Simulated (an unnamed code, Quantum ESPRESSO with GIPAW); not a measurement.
# Reading a 13C spectrum of RbSrCO3F

A crystal of composition RbSrCO3F (one database entry, not always the ambient form) has the 13C spectrum and parameters below, calculated by GIPAW (PBEsol; shifts against TMS, scatter of the reference line 0.8 ppm; spans on the shift scale).

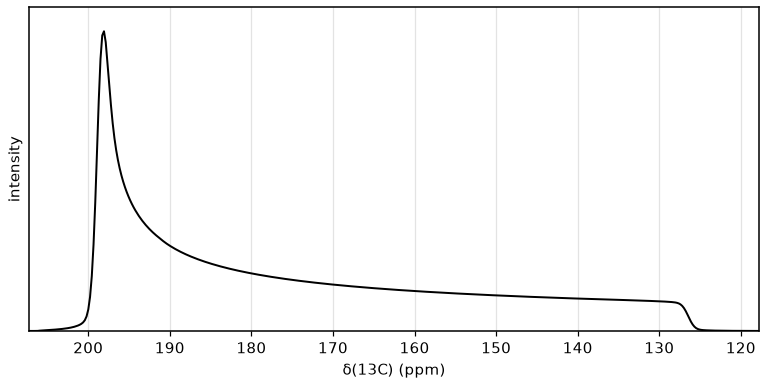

Simulated spectrum: 13C static powder, 20 T (214.2 MHz), lines broadened by 1.4 ppm; rigid lattice, with dipolar and J couplings left out. Most prominent maxima (ppm: height): 198.1: 1.00.

```csv
line,δ_iso (ppm),relative area,span (ppm),skew
A,174.5,1,72.1,1.00
```

**Question.** What do these values say of the surroundings and site symmetry of C?

A: skew ±1 point to an axis of order three or more.  The structure behind these values (space group P-6m2; other structures could give like values):

```csv
line,surroundings,neighbours,bonds (Å),site symmetry
A,CO3,3,1.297,-6m2
```

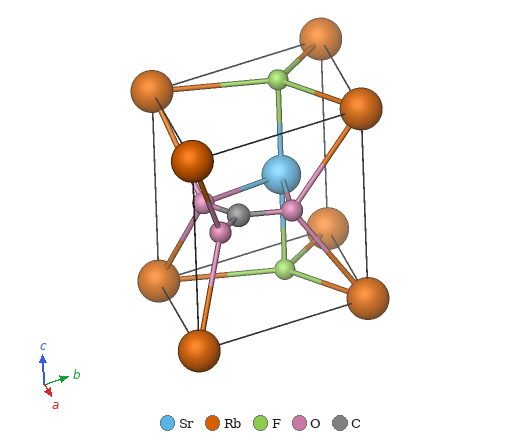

The structure (strontium blue, rubidium orange, fluorine green, oxygen pink, carbon grey). Some periodic images of atoms are drawn too.

Wall times in the study that this comes from, which may hold more runs than are used here (PBEsol, RbSrCO3F, 7 atoms, k-mesh 4×4×4, cutoff 55 Ry), all on 4 MPI ranks of Arm Neoverse V1, shared host:

| program | run | wall time |
| --- | --- | --- |
| Quantum ESPRESSO | SCF | 39 s |
| Quantum ESPRESSO's gipaw.x | NMR shieldings | 3.8 min |

Each time is that of one step. Some steps read the files of earlier runs, which need not all be listed here.

[Banner, clock, file and message-heading lines were taken out of the pw.x and gipaw.x logs.]

[Logs are printed without paths, hosts, clocks, repeated set-up lines and the standing remarks that a program may print on its own settings, such as how far it seeks lower states.]

[Hosts, paths, dates, database ids (printed as entryN), source tags and the programs' standing remarks are cut or masked in the printed files.]

[This study's Quantum ESPRESSO runs used a patched development version (8.0dev).]
